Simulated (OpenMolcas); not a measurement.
# Run report: Mn⁴⁺, multiconfigurational calculation

Mn⁴⁺, among 2 point charges of −2 e at 1.94 Å, linear (D∞h), whose field is part of the energies. Computed at this level: state-averaged SS-CASPT2, IPEA shift 0.25, imaginary shift 0.1 hartree, closed shells 3s 3p correlated, active space 3 electrons in the shell 3d, basis ANO-RCC-VDZP, DKH2 scalar Hamiltonian, spin-orbit coupling by RASSI with atomic mean-field integrals (OpenMolcas).

Input:
```
&GATEWAY
Coord
1

Mn 0.0 0.0 0.0
Basis=ANO-RCC-VDZP
Group=XYZ
NoMove
AngMom=0.0 0.0 0.0
AMFI
XField
1 Angstrom 0
0.000000 0.000000 1.940000 -2.000000
&SEWARD
&RASSCF
FileOrb=start.orb
Symmetry=1
Spin=4
nActEl=3 0 0
Inactive=3 6
Ras2=5 0
CIRoot=10 10 1
SDav=10
CIMx=300
Iter=120 100
PrWF=0.3
OrbListing=Nothing
MaxOrb=0
>>> COPY $Project.JobIph JOB001
&RASSCF
FileOrb=start.orb
Symmetry=1
Spin=2
nActEl=3 0 0
Inactive=3 6
Ras2=5 0
CIRoot=40 40 1
SDav=40
CIMx=300
Iter=120 100
PrWF=0.3
OrbListing=Nothing
MaxOrb=0
>>> COPY $Project.JobIph JOB002
&RASSI
NrOfJobIphs=2 10 40
1 2 3 4 5 6 7 8 9 10
1 2 3 4 5 6 7 8 9 10 11 12 13 14 15 16 17 18 19 20 21 22 23 24 25 26 27
28 29 30 31 32 33 34 35 36 37 38 39 40
IphNames
JOB001
JOB002
EJob
SpinOrbit
DIPRint=1.0
SOCoupling=1000.0
Subsets=2
Property=9
'ANGMOM' 1 'ANGMOM' 2 'ANGMOM' 3 'MLTPL  1' 1 'MLTPL  1' 2 'MLTPL  1' 3
'AMFI' 1 'AMFI' 2 'AMFI' 3
SOProperty=3
'ANGMOM' 1 'ANGMOM' 2 'ANGMOM' 3
>>> COPY JOB001 $Project.JobIph
&CASPT2
Multistate=10 1 2 3 4 5 6 7 8 9 10
NoMult
Frozen=2 3
IPEA=0.25
Imaginary=0.1
MaxIter=60
WThr=0.0 0.3 0.05
PrWF=0.5
NoMix
>>> COPY JOB002 $Project.JobIph
&CASPT2
Multistate=40 1 2 3 4 5 6 7 8 9 10 11 12 13 14 15 16 17 18 19 20 21 22
23 24 25 26 27 28 29 30 31 32 33 34 35 36 37 38 39 40
NoMult
Frozen=2 3
IPEA=0.25
Imaginary=0.1
MaxIter=60
WThr=0.0 0.3 0.05
PrWF=0.5
NoMix
```

The file start.orb holds starting orbitals from an earlier step. A driver script formed the levels outside the program, from RASSI's spin-orbit matrix and the CASPT2 energies (for multi-state variants, the effective Hamiltonian), averaged over the components of each term or state. The log and the time are those of the CASPT2 step.

Hardware: 1 CPU thread, shared host.

Run as:
```bash
OMP_NUM_THREADS=1 MOLCAS_MEM=1689 MOLCAS_PROJECT=a pymolcas a.inp > a.log  # once for each step of the input, in one work folder
```

The program's output (extracts):
```
--- CASPT2 ---
Orbital specifications:
      -----------------------

      Symmetry species                           1   2
                                                ag  au
      Frozen orbitals                            2   3
      Inactive orbitals                          1   3
      Active orbitals                            5   0
      Secondary orbitals                         7  13
      Deleted orbitals                           0   0
      Number of basis functions                 15  19
Type of calculation                        SS-CASPT2
      Fock operator                              state-specific
      IPEA shift                                 0.25
      Real shift                                 0.00
      Imaginary shift                            0.10
      The input orbitals will be transformed to quasi-canonical
Reference energy:       -1157.9345858174
      E2 (Non-variational):      -0.2307216607
      Shift correction:          -0.0000552701
      E2 (Variational):          -0.2307769308
      Total energy:           -1158.1653627481
      Residual norm:              0.0000002674
      Reference weight:           0.96700
      Contributions to the CASPT2 correlation energy
      Active & Virtual Only:         -0.0123794972
      One Inactive Excited:          -0.1005554117
      Two Inactive Excited:          -0.1177867518
Reference energy:       -1157.9345858174
      E2 (Non-variational):      -0.2307216690
      Shift correction:          -0.0000552701
      E2 (Variational):          -0.2307769390
      Total energy:           -1158.1653627564
      Residual norm:              0.0000002674
      Reference weight:           0.96700
      Contributions to the CASPT2 correlation energy
      Active & Virtual Only:         -0.0123794998
      One Inactive Excited:          -0.1005554178
      Two Inactive Excited:          -0.1177867514
::    CASPT2 Root  1     Total energy:  -1158.16536275
::    CASPT2 Root  2     Total energy:  -1158.16536276
::    CASPT2 Root  3     Total energy:  -1158.16149871
::    CASPT2 Root  4     Total energy:  -1158.15187014
::    CASPT2 Root  5     Total energy:  -1158.15187009
::    CASPT2 Root  6     Total energy:  -1158.13856034
::    CASPT2 Root  7     Total energy:  -1158.13856035
::    CASPT2 Root  8     Total energy:  -1158.08289219
::    CASPT2 Root  9     Total energy:  -1158.08289219
::    CASPT2 Root 10     Total energy:  -1158.03251343
--- CASPT2 ---
Orbital specifications:
      -----------------------

      Symmetry species                           1   2
                                                ag  au
      Frozen orbitals                            2   3
      Inactive orbitals                          1   3
      Active orbitals                            5   0
      Secondary orbitals                         7  13
      Deleted orbitals                           0   0
      Number of basis functions                 15  19
Type of calculation                        SS-CASPT2
      Fock operator                              state-specific
      IPEA shift                                 0.25
      Real shift                                 0.00
      Imaginary shift                            0.10
      The input orbitals will be transformed to quasi-canonical
Reference energy:       -1157.8422759097
      E2 (Non-variational):      -0.2380586524
      Shift correction:          -0.0000634393
      E2 (Variational):          -0.2381220918
      Total energy:           -1158.0803980015
      Residual norm:              0.0000002929
      Reference weight:           0.96511
      Contributions to the CASPT2 correlation energy
      Active & Virtual Only:         -0.0136340607
      One Inactive Excited:          -0.1059732532
      Two Inactive Excited:          -0.1184513385
Reference energy:       -1157.8422759097
      E2 (Non-variational):      -0.2381293531
      Shift correction:          -0.0000635119
      E2 (Variational):          -0.2381928650
      Total energy:           -1158.0804687747
      Residual norm:              0.0000002933
      Reference weight:           0.96508
      Contributions to the CASPT2 correlation energy
      Active & Virtual Only:         -0.0136342900
      One Inactive Excited:          -0.1059833321
      Two Inactive Excited:          -0.1185117310
::    CASPT2 Root  1     Total energy:  -1158.08039800
::    CASPT2 Root  2     Total energy:  -1158.08046877
::    CASPT2 Root  3     Total energy:  -1158.07826494
::    CASPT2 Root  4     Total energy:  -1158.07826486
::    CASPT2 Root  5     Total energy:  -1158.06904174
::    CASPT2 Root  6     Total energy:  -1158.06904168
::    CASPT2 Root  7     Total energy:  -1158.07209131
::    CASPT2 Root  8     Total energy:  -1158.07207957
::    CASPT2 Root  9     Total energy:  -1158.07026852
::    CASPT2 Root 10     Total energy:  -1158.07026852
::    CASPT2 Root 11     Total energy:  -1158.06528510
::    CASPT2 Root 12     Total energy:  -1158.06076626
::    CASPT2 Root 13     Total energy:  -1158.06076626
::    CASPT2 Root 14     Total energy:  -1158.05739147
::    CASPT2 Root 15     Total energy:  -1158.04413027
::    CASPT2 Root 16     Total energy:  -1158.04406220
::    CASPT2 Root 17     Total energy:  -1158.05017606
::    CASPT2 Root 18     Total energy:  -1158.03731085
::    CASPT2 Root 19     Total energy:  -1158.03730124
::    CASPT2 Root 20     Total energy:  -1158.02633132
::    CASPT2 Root 21     Total energy:  -1158.02633360
::    CASPT2 Root 22     Total energy:  -1158.02032259
::    CASPT2 Root 23     Total energy:  -1158.02020791
::    CASPT2 Root 24     Total energy:  -1158.02020791
::    CASPT2 Root 25     Total energy:  -1158.02041536
::    CASPT2 Root 26     Total energy:  -1158.02041536
::    CASPT2 Root 27     Total energy:  -1158.01237173
::    CASPT2 Root 28     Total energy:  -1158.01234536
::    CASPT2 Root 29     Total energy:  -1157.96548217
::    CASPT2 Root 30     Total energy:  -1157.96551404
```

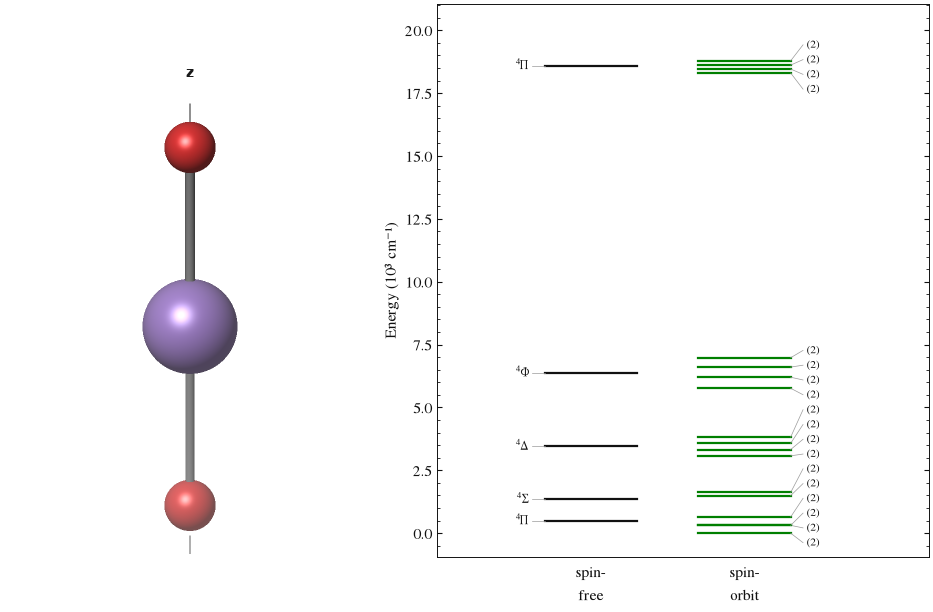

Mn⁴⁺ (3d³) among 2 point charges of −2 e at 1.94 Å, arranged as: linear (D∞h), with its levels. Labels give the representation in O, Td, D4 or D3 as the site allows (double group for half-integer spin) where it could be assigned and, in brackets, the degeneracy; spin-free states, where drawn, share the zero of the spin-orbit levels. The ground level is a Kramers doublet, 100 % from states of spin multiplicity 4. Its principal g values are 1.49, 1.49 and 2.17. The next level lies at 312 cm⁻¹. The lowest spin-free state is ⁴Π, from the free-ion F term; of the same spin there follow at 848 cm⁻¹ (⁴Σ), 2,960 cm⁻¹ (⁴Δ) and 5,880 cm⁻¹ (⁴Φ) above it.

Results in brief:

| quantity | value |
| --- | --- |
| outcome | converged |
| energy of the lowest spin-free term | −1158.16536 hartree |
| energy of the lowest spin-orbit level | −1158.16763 hartree |
| CASPT2 correlation energy | −0.2308 hartree |
| largest spread among components of a term | 21.7 cm⁻¹ |
| lowest reference weight | 0.960 |
| wall time | 3.2 s |

Notes:

Limits: point charges lack covalency, field too small at true ligand charges.
